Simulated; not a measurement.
**C_Si (−2) in a 54-atom cell of SiC (F-43m)**

Aim: the structure, spin and electronic states of C_Si in SiC (F-43m) with charge −2. The model is a cell of 54 host atoms with 1 Si taken out and 1 C put in.

Main program and level: unnamed code; plane-wave PAW DFT, r2SCAN; relaxation and single points of a defect supercell at fixed charge in a uniform background.

## Step 1: Starting point

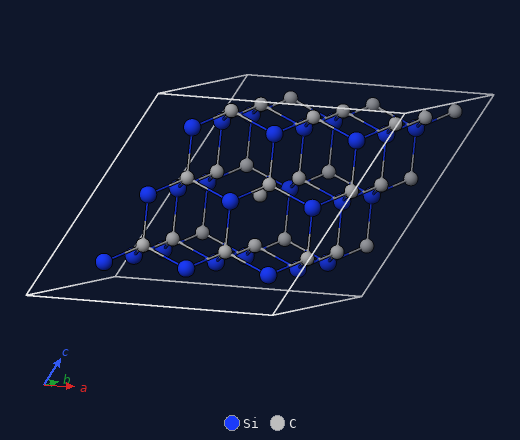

The starting structure, seen from a free direction (silicon blue, carbon light grey).

The cell holds 54 atoms: 26 Si and 28 C. Its edges and angles: a = 9.242 Å, b = 9.242 Å, c = 9.242 Å, α = 60.0°, β = 60.0°, γ = 60.0°. It derives from SiC (space group F-43m). Nearest the centre at fractional (0.333, 0.667, 0.667): C35 at 0.00 Å, C30 at 1.89 Å, C34 at 1.89 Å, C36 at 1.89 Å, C18 at 1.89 Å, Si25 at 3.08 Å, Si23 at 3.08 Å, Si13 at 3.08 Å. The cell carries charge −2.

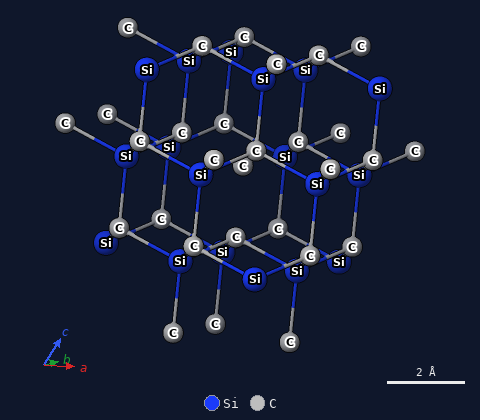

The atoms within 5 Å of the centre.

The host's dielectric constants go in as inputs: 7.06 for the electrons alone, 10.43 with the ions, computed on the host (DFPT, PBEsol, on the r2SCAN cell), and a cell off the functional's own equilibrium shifts the ionic part.

The cell's shortest repeat is 9.2 Å.

Spin is on, and the cell's moment is fixed at 2 μB.

## Step 2: Relaxation, r2SCAN

Random displacements of about 0.05 Å break the site symmetry at the start, so that the relaxation can reach a distorted minimum if there is one. Forces are taken on a 2×2×2 shifted mesh. The cell holds 2 electrons more than the neutral one, with a uniform background that keeps it neutral on the whole. The moment is locked at 2 μB to get this spin state; other moments, where tried, are runs of their own.

qm2_M2.relax/input.yaml

```yaml
crystal:
  lattice:
    - [0.0, 6.53488873, 6.53488873]
    - [6.53488873, 0.0, 6.53488873]
    - [6.53488873, 6.53488873, 0.0]
  atoms:
    - { symbol: Si, position: [0.0, 0.0, 0.0] }
    - { symbol: C, position: [0.08333333, 0.08333333, 0.08333333] }
    - { symbol: Si, position: [0.0, 0.0, 0.33333333] }
    - { symbol: C, position: [0.08333333, 0.08333333, 0.41666667] }
    - { symbol: Si, position: [0.0, 0.0, 0.66666667] }
    - { symbol: C, position: [0.08333333, 0.08333333, 0.75] }
    - { symbol: Si, position: [0.0, 0.33333333, 0.0] }
    - { symbol: C, position: [0.08333333, 0.41666667, 0.08333333] }
    - { symbol: Si, position: [0.0, 0.33333333, 0.33333333] }
    - { symbol: C, position: [0.08333333, 0.41666667, 0.41666667] }
    - { symbol: Si, position: [0.0, 0.33333333, 0.66666667] }
    - { symbol: C, position: [0.08333333, 0.41666667, 0.75] }
    - { symbol: Si, position: [0.0, 0.66666667, 0.0] }
    - { symbol: C, position: [0.08333333, 0.75, 0.08333333] }
    - { symbol: Si, position: [0.0, 0.66666667, 0.33333333] }
    - { symbol: C, position: [0.08333333, 0.75, 0.41666667] }
    - { symbol: Si, position: [0.0, 0.66666667, 0.66666667] }
    - { symbol: C, position: [0.08333333, 0.75, 0.75] }
    - { symbol: Si, position: [0.33333333, 0.0, 0.0] }
    - { symbol: C, position: [0.41666667, 0.08333333, 0.08333333] }
    - { symbol: Si, position: [0.33333333, 0.0, 0.33333333] }
    - { symbol: C, position: [0.41666667, 0.08333333, 0.41666667] }
    - { symbol: Si, position: [0.33333333, 0.0, 0.66666667] }
    - { symbol: C, position: [0.41666667, 0.08333333, 0.75] }
    - { symbol: Si, position: [0.33333333, 0.33333333, 0.0] }
    - { symbol: C, position: [0.41666667, 0.41666667, 0.08333333] }
    - { symbol: Si, position: [0.33333333, 0.33333333, 0.33333333] }
    - { symbol: C, position: [0.41666667, 0.41666667, 0.41666667] }
    - { symbol: Si, position: [0.33333333, 0.33333333, 0.66666667] }
    - { symbol: C, position: [0.41666667, 0.41666667, 0.75] }
    - { symbol: Si, position: [0.33333333, 0.66666667, 0.0] }
    - { symbol: C, position: [0.41666667, 0.75, 0.08333333] }
    - { symbol: Si, position: [0.33333333, 0.66666667, 0.33333333] }
    - { symbol: C, position: [0.41666667, 0.75, 0.41666667] }
    - { symbol: C, position: [0.33333333, 0.66666667, 0.66666667] }
    - { symbol: C, position: [0.41666667, 0.75, 0.75] }
    - { symbol: Si, position: [0.66666667, 0.0, 0.0] }
    - { symbol: C, position: [0.75, 0.08333333, 0.08333333] }
    - { symbol: Si, position: [0.66666667, 0.0, 0.33333333] }
    - { symbol: C, position: [0.75, 0.08333333, 0.41666667] }
    - { symbol: Si, position: [0.66666667, 0.0, 0.66666667] }
    - { symbol: C, position: [0.75, 0.08333333, 0.75] }
    - { symbol: Si, position: [0.66666667, 0.33333333, 0.0] }
    - { symbol: C, position: [0.75, 0.41666667, 0.08333333] }
    - { symbol: Si, position: [0.66666667, 0.33333333, 0.33333333] }
    - { symbol: C, position: [0.75, 0.41666667, 0.41666667] }
    - { symbol: Si, position: [0.66666667, 0.33333333, 0.66666667] }
    - { symbol: C, position: [0.75, 0.41666667, 0.75] }
    - { symbol: Si, position: [0.66666667, 0.66666667, 0.0] }
    - { symbol: C, position: [0.75, 0.75, 0.08333333] }
    - { symbol: Si, position: [0.66666667, 0.66666667, 0.33333333] }
    - { symbol: C, position: [0.75, 0.75, 0.41666667] }
    - { symbol: Si, position: [0.66666667, 0.66666667, 0.66666667] }
    - { symbol: C, position: [0.75, 0.75, 0.75] }
  host:
    repeats: [3, 3, 3]
    atoms:
      - { symbol: Si, position: [0.0, 0.0, 0.0] }
      - { symbol: C, position: [0.25, 0.25, 0.25] }
total_charge: -2
basis:
  ecutwfc: 500
  xc_grid: 2
hamiltonian:
  xc: r2scan
  pseudopotentials: { kind: paw, paw: { folder: soft_1 } }
kpoints:
  mp_grid: { grid: [2, 2, 2], shift: [0.5, 0.5, 0.5] }
magnetization:
  spin_polarized: true
  initial_magnetization: 2
  spin_locking: { lock_magnetization: hard }
scf:
  occupations: { method: fixed }
  max_iter: 80
output:
  forces: true
  charged_corrections:
    epsilon: 7.06
    static_epsilon: 10.43
    defect_position: [0.333333, 0.666667, 0.666667]
relax:
  f_tol: 0.02
  max_steps: 80
  random_displacement: { amplitude: 0.05, seed: 1929 }
checkpoint:
  write: "../qm2_M2.relax.run"
  compress: false
  write_wavefunctions: true
  write_every: 100000
```

The run is started by

```bash
dft run input.yaml --threads 4 --pin off --max-ram 7536MiB --backend cpu --events-out ev --progress --plain --runs-dir out
```

Numbers of over 12 decimals in the logs are rounded to 6 here.

The program printed:

```text
[... repeated set-up lines and file paths are left out, and long positions are rounded to six places ...]
Warning: This run holds its total moment fixed (magnetization.spin_locking.lock_magnetization: hard) and mixes its density by anderson or broyden (scf.mixing.algorithm, typed or taken by auto). [...]
Engine: dft, x86_64-unknown-linux-gnu
Pseudopotentials: kind: paw
Pseudopotential: Si, paw, valence charge 4, recommended cutoff 500 eV (meta_gga), soft_1/Si.paw
Pseudopotential: C, paw, valence charge 4, recommended cutoff 500 eV (meta_gga), soft_1/C.paw
Functional definition: r2SCAN
  parameter k0 = 0.174
  parameter k1 = 0.065
  parameter a1 = 4.9479
  exchange = r2scan_x(k0 = k0, k1 = k1, a1 = a1)
  correlation = r2scan_c
Crystal: 54 atoms, lattice volume = 558.142 Å³
Basis set: ecut = 500 eV, 14163 PW (Γ), exchange–correlation on 144×144×144 points (8 copies of the dense FFT grid, shifted against one another)
Bands: 164, of which v1, the nominal top of the filled ones, is band 109 counted from 1 (108 counted from 0)
Symmetry: 1 space group operations
k-points: 4 of 8 (time reversal used)
Non-local potential: Si, projectors of the file, l = 0: 2, l = 1: 2, l = 2: 1
Non-local potential: C, projectors of the file, l = 0: 2, l = 1: 2, l = 2: 1
PAW form: soft (Blöchl's): semilocal exchange-correlation on the pseudo side does not see the compensation charge
PAW frozen core: Si, regenerated for the run's functional (the file was generated under x = pbe(κ = 0.804, μ = 0.219515), c = pbe(β = 0.066725))
PAW frozen core: C, regenerated for the run's functional (the file was generated under x = pbe(κ = 0.804, μ = 0.219515), c = pbe(β = 0.066725))
PAW one-centre angular grid: Si, 302 points (default); XC on 160 Gauss nodes
PAW one-centre angular grid: C, 302 points (default); XC on 219 of its mesh's 2255 points in the sphere
Initial density: superposition of atomic densities (chi_scale 0.1, normalization cell)
Starting moments: Σ|m| = 2 μB on 54 of 54 sites
Initial wavefunctions: pseudopotential atomic-orbital guess
Functional: x = r2scan, c = r2scan; τ floored in thin density (d = 2e-4 eV/Å³)
SCF iter   1: F=—  HF=-23679.831057 eV  |F-HF|=—  |Δ(HF+E_count)|=         —  Δρ=6.98e-2 (↑6.78e-2 ↓6.98e-2)  dr2=1.29e2  dr2_τ=3.58e0  dr2_m=3.68e-2  M=2.000 μB ∫|m|=2.000 μB  β_m=1.20  ethr=3.10e-3  ⟨swp⟩=5.0  Hψ=4578  notcnv=0  defer=412
preconditioner: auto → Resta (q_TF=auto, 2.333 Å⁻¹)  ε∞=3.9  [insulator: Δε(μ)=0.240 eV  Ē_g=13.547 eV  n_scr=112 (ndim 8)  ℏωp=23.2 eV  f_vac=0.000  ε∞_Penn≈3.9]
spin=Collinear: Resta preconditioning applied to the charge; magnetization (m = ρ↑ − ρ↓) channel mixes plain (no charge-response kernel on spin).
SCF iter   2: F=—  HF=-23655.265351 eV  |F-HF|=—  |Δ(HF+E_count)|=    2.46e1  Δρ=4.05e-2 (↑4.02e-2 ↓4.05e-2)  dr2=4.25e1  dr2_τ=1.76e-1  dr2_m=7.18e-4  M=2.000 μB ∫|m|=2.026 μB  β_m=1.20  ethr=3.10e-3  ⟨swp⟩=3.0  Hψ=2303  notcnv=0  defer=419  κ⁻¹=1.0e0(r=1)
SCF iter   3: F=—  HF=-23647.467879 eV  |F-HF|=—  |Δ(HF+E_count)|=    7.80e0  Δρ=1.58e-2 (↑1.57e-2 ↓1.58e-2)  dr2=3.83e0  dr2_τ=1.71e-2  dr2_m=2.38e-3  M=2.000 μB ∫|m|=2.052 μB  β_m=1.20  ethr=3.10e-3  ⟨swp⟩=3.0  Hψ=2073  notcnv=0  defer=419  κ⁻¹=6.5e-2(r=2)
SCF iter   4: F=—  HF=-23647.807365 eV  |F-HF|=—  |Δ(HF+E_count)|=   3.39e-1  Δρ=1.02e-2 (↑1.02e-2 ↓1.02e-2)  dr2=1.30e0  dr2_τ=7.17e-3  dr2_m=5.15e-4  M=2.000 μB ∫|m|=2.036 μB  β_m=1.20  ethr=1.76e-3  ⟨swp⟩=3.0  Hψ=1912  notcnv=0  defer=423  κ⁻¹=4.5e-3(r=3)
SCF iter   5: F=—  HF=-23647.997553 eV  |F-HF|=—  |Δ(HF+E_count)|=   1.90e-1  Δρ=1.96e-3 (↑1.81e-3 ↓1.96e-3)  dr2=5.57e-2  dr2_τ=7.71e-4  dr2_m=1.31e-3  M=2.000 μB ∫|m|=2.027 μB  β_m=1.20  ethr=5.95e-4  ⟨swp⟩=2.5  Hψ=1705  notcnv=0  defer=419  κ⁻¹=4.6e-4(r=4)
SCF iter   6: F=—  HF=-23648.016226 eV  |F-HF|=—  |Δ(HF+E_count)|=   1.87e-2  Δρ=8.39e-4 (↑8.39e-4 ↓7.22e-4)  dr2=1.55e-2  dr2_τ=6.60e-5  dr2_m=2.88e-4  M=2.000 μB ∫|m|=2.031 μB  β_m=1.20  ethr=2.55e-5  ⟨swp⟩=2.5  Hψ=1742  notcnv=0  defer=424  κ⁻¹=3.8e-5(r=5)
SCF iter   7: F=—  HF=-23648.016339 eV  |F-HF|=—  |Δ(HF+E_count)|=   1.14e-4  Δρ=6.10e-4 (↑6.10e-4 ↓5.94e-4)  dr2=7.10e-3  dr2_τ=4.33e-5  dr2_m=4.68e-5  M=2.000 μB ∫|m|=2.030 μB  β_m=1.20  ethr=7.11e-6  ⟨swp⟩=2.5  Hψ=1352  notcnv=0  defer=424  κ⁻¹=2.7e-5(r=6)
SCF iter   8: F=—  HF=-23648.017154 eV  |F-HF|=—  |Δ(HF+E_count)|=   8.15e-4  Δρ=2.75e-4 (↑2.75e-4 ↓2.50e-4)  dr2=1.09e-3  dr2_τ=7.74e-6  dr2_m=3.75e-5  M=2.000 μB ∫|m|=2.030 μB  β_m=1.20  ethr=3.26e-6  ⟨swp⟩=2.4  Hψ=1987  notcnv=0  defer=424  κ⁻¹=1.6e-6(r=7)
SCF iter   9: F=—  HF=-23648.017355 eV  |F-HF|=—  |Δ(HF+E_count)|=   2.01e-4  Δρ=1.58e-4 (↑1.57e-4 ↓1.58e-4)  dr2=3.08e-4  dr2_τ=2.10e-6  dr2_m=1.09e-6  M=2.000 μB ∫|m|=2.030 μB  β_m=1.20  ethr=4.99e-7  ⟨swp⟩=2.0  Hψ=1679  notcnv=0  defer=424  κ⁻¹=8.3e-7(r=8)
SCF iter  10: F=—  HF=-23648.017506 eV  |F-HF|=—  |Δ(HF+E_count)|=   1.51e-4  Δρ=3.87e-5 (↑3.87e-5 ↓3.32e-5)  dr2=1.76e-5  dr2_τ=3.59e-7  dr2_m=1.10e-6  M=2.000 μB ∫|m|=2.030 μB  β_m=1.20  ethr=1.41e-7  ⟨swp⟩=2.1  Hψ=1698  notcnv=0  defer=424  κ⁻¹=1.1e-6(r=8)
SCF iter  11: F=—  HF=-23648.017518 eV  |F-HF|=—  |Δ(HF+E_count)|=   1.20e-5  Δρ=1.65e-5 (↑1.65e-5 ↓1.54e-5)  dr2=4.74e-6  dr2_τ=2.56e-8  dr2_m=7.39e-8  M=2.000 μB ∫|m|=2.030 μB  β_m=1.20  ethr=4.59e-9  ⟨swp⟩=4.0  Hψ=3732  notcnv=0  κ⁻¹=1.7e-6(r=8)
SCF iter  12: F=-23648.017517 eV  HF=-23648.017518 eV  |F-HF|=3.74e-7  |Δ(HF+E_count)|=   7.69e-9  Δρ=9.36e-6 (↑8.76e-6 ↓9.36e-6)  dr2=1.35e-6  dr2_τ=7.26e-9  dr2_m=2.13e-8  M=2.000 μB ∫|m|=2.030 μB  ethr=2.17e-9  ⟨swp⟩=3.0  Hψ=2939  notcnv=0
SCF 1 converged in 12 iterations: F = -23648.017517 eV  dr2 = 1.35e-6
  greatest PAW one-centre occupation: 0.707 electrons in one spin orbital (limit 2), on the C atom at site 34 (counted from 0), in its partial waves of l = 0
relax step   1: F+E_penalty+E_count = -23648.01751748 eV  Δ(F+E_penalty+E_count) = +0.000e0 eV  max|allowed force component| = 2.076e0 eV/Å  Δτ_max = 0.0000 Å  (12 SCF iters, dr2 threshold 1.00e-5 eV, accepted)
[... the SCF cycles and remarks between the steps are left out from here to the last step ...]
relax step   2: F+E_penalty+E_count = -23649.77879304 eV  Δ(F+E_penalty+E_count) = -1.761e0 eV  max|allowed force component| = 1.236e0 eV/Å  Δτ_max = 0.1319 Å  (7 SCF iters, dr2 threshold 1.00e-4 eV, accepted)
relax step   3: F+E_penalty+E_count = -23650.49215961 eV  Δ(F+E_penalty+E_count) = -7.134e-1 eV  max|allowed force component| = 8.736e-2 eV/Å  Δτ_max = 0.1089 Å  (8 SCF iters, dr2 threshold 9.55e-5 eV, accepted)
relax step   4: F+E_penalty+E_count = -23650.49630240 eV  Δ(F+E_penalty+E_count) = -4.143e-3 eV  max|allowed force component| = 3.654e-2 eV/Å  Δτ_max = 0.0093 Å  (8 SCF iters, dr2 threshold 4.77e-7 eV, accepted)
relax step   5: F+E_penalty+E_count = -23650.49682211 eV  Δ(F+E_penalty+E_count) = -5.197e-4 eV  max|allowed force component| = 3.323e-2 eV/Å  Δτ_max = 0.0046 Å  (9 SCF iters, accepted)
relax step   6: F+E_penalty+E_count = -23650.49656675 eV  Δ(F+E_penalty+E_count) = +2.554e-4 eV  max|allowed force component| = 4.342e-2 eV/Å  Δτ_max = 0.0045 Å  (8 SCF iters, rejected (line search))
relax step   7: F+E_penalty+E_count = -23650.49724062 eV  Δ(F+E_penalty+E_count) = -4.185e-4 eV  max|allowed force component| = 2.246e-3 eV/Å  Δτ_max = 0.0020 Å  (8 SCF iters, accepted)
SCF iter   1: F=—  HF=-23650.497242 eV  |F-HF|=—  |Δ(HF+E_count)|=         —  Δρ=7.81e-6 (↑7.81e-6 ↓7.71e-6)  dr2=1.25e-6  dr2_τ=2.96e-7  dr2_m=2.25e-8  M=2.000 μB ∫|m|=2.032 μB  β_m=1.20  ethr=4.29e-9  ⟨swp⟩=4.5  Hψ=3281  notcnv=0  defer=393
SCF iter   2: F=—  HF=-23650.497242 eV  |F-HF|=—  |Δ(HF+E_count)|=   2.44e-7  Δρ=5.59e-6 (↑5.59e-6 ↓5.49e-6)  dr2=6.42e-7  dr2_τ=8.41e-10  dr2_m=2.02e-9  M=2.000 μB ∫|m|=2.032 μB  β_m=1.20  ethr=5.71e-10  ⟨swp⟩=2.1  Hψ=1929  notcnv=0  defer=393  κ⁻¹=1.0e0(r=1)
SCF iter   3: F=—  HF=-23650.497242 eV  |F-HF|=—  |Δ(HF+E_count)|=   7.68e-8  Δρ=2.73e-6 (↑2.65e-6 ↓2.73e-6)  dr2=1.47e-7  dr2_τ=2.93e-10  dr2_m=1.24e-10  M=2.000 μB ∫|m|=2.032 μB  β_m=1.20  ethr=2.95e-10  ⟨swp⟩=2.1  Hψ=1640  notcnv=0  defer=393  κ⁻¹=2.5e-1(r=2)
SCF iter   4: F=-23650.497242 eV  HF=-23650.497242 eV  |F-HF|=1.33e-9  |Δ(HF+E_count)|=   6.88e-9  Δρ=1.12e-6 (↑9.57e-7 ↓1.12e-6)  dr2=2.49e-8  dr2_τ=7.21e-11  dr2_m=1.81e-10  M=2.000 μB ∫|m|=2.032 μB  ethr=4.59e-11  ⟨swp⟩=3.9  Hψ=3383  notcnv=0
SCF 8 converged in 4 iterations: F = -23650.497242 eV  dr2 = 2.49e-8
relax step   8: F+E_penalty+E_count = -23650.49724230 eV  Δ(F+E_penalty+E_count) = -1.682e-6 eV  max|allowed force component| = 2.180e-3 eV/Å  Δτ_max = 0.0002 Å  (4 SCF iters, accepted)
NSCF: frozen V_eff on 4 k-points
the band table was solved once a step of the walk had ended and its energy, with any forces and stress, was formed, with the checks that follow a solve (7681 applications of the Hamiltonian). They found nothing against the state; [...]
iter 1 solved again at ethr=1.15e-11 eV; its pass at ethr=3.10e-3 eV (dr2=2.50e-8 eV) is discarded
SCF iter   1: F=—  HF=-23650.497242 eV  |F-HF|=—  |Δ(HF+E_count)|=         —  Δρ=1.12e-6 (↑9.57e-7 ↓1.12e-6)  dr2=2.50e-8  dr2_τ=7.22e-11  dr2_m=1.81e-10  M=2.000 μB ∫|m|=2.032 μB  β_m=1.20  ethr=1.15e-11  ⟨swp⟩=1.0  Hψ=3656  notcnv=0
SCF iter   2: F=-23650.497242 eV  HF=-23650.497242 eV  |F-HF|=6.18e-10  |Δ(HF+E_count)|=   2.10e-9  Δρ=7.88e-7 (↑7.43e-7 ↓7.88e-7)  dr2=1.27e-8  dr2_τ=3.17e-11  dr2_m=2.13e-11  M=2.000 μB ∫|m|=2.032 μB  ethr=1.14e-11  ⟨swp⟩=2.5  Hψ=2451  notcnv=0
SCF 9 converged in 2 iterations: F = -23650.497242 eV  dr2 = 1.27e-8
NSCF: frozen V_eff on 4 k-points
the band table was solved once a step of the walk had ended and its energy, with any forces and stress, was formed, with the checks that follow a solve (4877 applications of the Hamiltonian). They found nothing against the state; [...]
SCF converged after 2 iterations
Stability not checked: this state was not tested for a lower state beside it, because the mixer in use, unlike msr1, does not test its closes by its own steps (another_mixer; see scf.mixing.algorithm and scf.lower_state_search)
Magnetization: 2.0000 μB (110.0000 up, 108.0000 down)
Absolute magnetization: 2.0359 μB (∫|ρ↑−ρ↓|, with the PAW one-centre terms)
Spin contamination: 0.0027 ħ² per cell (⟨S²⟩ above its minimum at these occupations)
Per-site moments (μB) at R_I (Å): [(0.00800167, 0.777535), (0.0057312, 0.777723), (0.00847022, 0.777723), [... 51 left out ...]
Free energy (F): -23650.497242 eV
Harris-Foulkes:  -23650.497242 eV  (|F-HF|=6.18e-10)
Internal energy: -23650.497242 eV  (E = F + TS)
E sigma→0 (E₀):  -23650.497242 eV
Fermi energy:    11.962297 (↑ 12.432076, ↓ 9.160022) eV
--- Per-component energies (eV) ---
  E_band       = 667.291313
  E_kinetic    = 3660.279735
  E_local      = -2652.503213  (includes V_loc(G=0)·N_el)
  E_nonlocal   = 1191.949801
  E_hartree    = 891.723959
  E_xc         = -2742.450012
  E_vxc        = -3209.068898  (∫ρ·V_xc dr)
  E_paw        = -16319.784930  (= ΣΔE_a)
  E_vpaw       = -257.724097  (= ΣTr[D̂ρ^β])
  E_aug_tail   = 0.000385  (compensation charges beyond the density's cutoff)
  E_vtau       = 150.909936  (kinetic-family band-sum trace: ∫τ·v_τ [+ j·A + Jᵃ·Aᵃ] dr)
  E_ewald      = -7677.032039
  E_core_change = -2.680929  (= ΣΔE_core)
  E_smearing   = -0.000000  (= −TS)
  E_closure    = 0.000000  (closes the sum)
  E_deformation_potential = -35.694215  (in the stress; not in F)
  Σ components = -23650.497242   (vs F -23650.497242, Δ=0.00e0)
--- Forces (eV/Å), atoms counted from 1 ---
  atom   1  Si    -0.00007182    -0.00017123    -0.00036727
  atom   2  C     -0.00021152    -0.00001420     0.00012686
  [... 2 atoms left out ...]
  atom   5  Si    -0.00008714    -0.00003936    -0.00032694
  [... 7 atoms left out ...]
  atom  13  Si    -0.00007066    -0.00002672     0.00050481
  [... 4 atoms left out ...]
  atom  18  C     -0.00011186    -0.00005739    -0.00058634
  [... 4 atoms left out ...]
  atom  23  Si    -0.00013290    -0.00033391     0.00019202
  [... 6 atoms left out ...]
  atom  30  C     -0.00019676    -0.00006190     0.00110361
  atom  31  Si     0.00014371    -0.00000702    -0.00053098
  [... 2 atoms left out ...]
  atom  34  C     -0.00085121     0.00051223     0.00043691
  atom  35  C      0.00214092    -0.00057293    -0.00151428
  atom  36  C     -0.00123972     0.00012500     0.00007929
  [... 16 atoms left out ...]
  atom  53  Si     0.00001235     0.00014144     0.00009626
  [... 1 atom left out ...]
  max |Σ_I F_I| component: 2.19e-3 eV/Å
--- Charged-cell corrections in eV (Makov–Payne, q = -2.000 e, ε = 10.430) ---
  F (periodic)     = -23650.497242  (uncorrected; the corrections below are reported, never added to it)
  E_corr1          = +0.968625  (monopole, q²α_M/2εL)
  F Makov-Payne    = -23649.528618  (F + E_corr1; no measured alignment; for a localised charge, not one spread in a band: unchecked)
  no potential alignment in this run, which stands beside a crystal: run the host's input off dft write-host-input, and read the two finished runs by dft place-levels (neither reads a slab, a wire or a sheet, whose cell leaves a vacuum)
--- Band table (eV; the first three rows and the last of 8) ---
  k-point 0 ↑: bands = ["-7.0082", "-6.0294", "-5.4948", "-5.0750", [... 156 left out ...] "17.9739", "17.9741", "18.1724", "18.2324"]
  k-point 1 ↑: bands = ["-6.7117", "-6.2652", "-5.8820", "-5.5711", [... 156 left out ...] "17.7451", "17.8181", "17.8658", "17.8941"]
  [... further k-points left out ...]
--- Relaxed structure (8 steps of the walk, 7 accepted, 0 SCFs on fresh bases) ---
  F+E_penalty+E_count = -23650.49724230 eV   max|allowed force component| = 2.180e-3 eV/Å
  atoms:
    - { symbol: Si, position: [-0.000111, 0.000958, -0.000347] }
    - { symbol: C, position: [0.083450, 0.084240, 0.082866] }
    [... 2 atoms left out ...]
    - { symbol: Si, position: [0.004782, -0.001884, 0.665787] }
    [... 7 atoms left out ...]
    - { symbol: Si, position: [0.004548, 0.666425, -0.003321] }
    [... 4 atoms left out ...]
    - { symbol: C, position: [0.107985, 0.742615, 0.741251] }
    [... 4 atoms left out ...]
    - { symbol: Si, position: [0.331907, -0.001975, 0.665889] }
    [... 6 atoms left out ...]
    - { symbol: C, position: [0.407600, 0.442627, 0.741620] }
    - { symbol: Si, position: [0.332239, 0.666553, -0.002971] }
    [... 2 atoms left out ...]
    - { symbol: C, position: [0.407962, 0.742249, 0.441641] }
    - { symbol: C, position: [0.332648, 0.667276, 0.666271] }
    - { symbol: C, position: [0.408026, 0.742677, 0.741680] }
    [... 16 atoms left out ...]
    - { symbol: Si, position: [0.663379, 0.666879, 0.665561] }
    [... 1 atom left out ...]
```

Elapsed: 7.8 min, on 4 threads of Intel Xeon Platinum 8259CL at 2.50GHz (Skylake/Cascade Lake), shared host; peak memory 3.3 GiB; 30 min of CPU time.

(Continued in part 2 of 2.)

[Logs are printed without paths, hosts, clocks, repeated set-up lines and the standing remarks that a program may print on its own settings, such as how far it seeks lower states.]

[Hosts, paths, dates, database ids (printed as entryN), source tags and the programs' standing remarks are cut or masked in the printed files.]

[A defect's name tells the site on which it was built; relaxed atoms can leave that site.]

[For some hosts the program warned that the k-mesh of the response run may be too coarse for force constants and the static dielectric constant; such warnings are not shown here.]
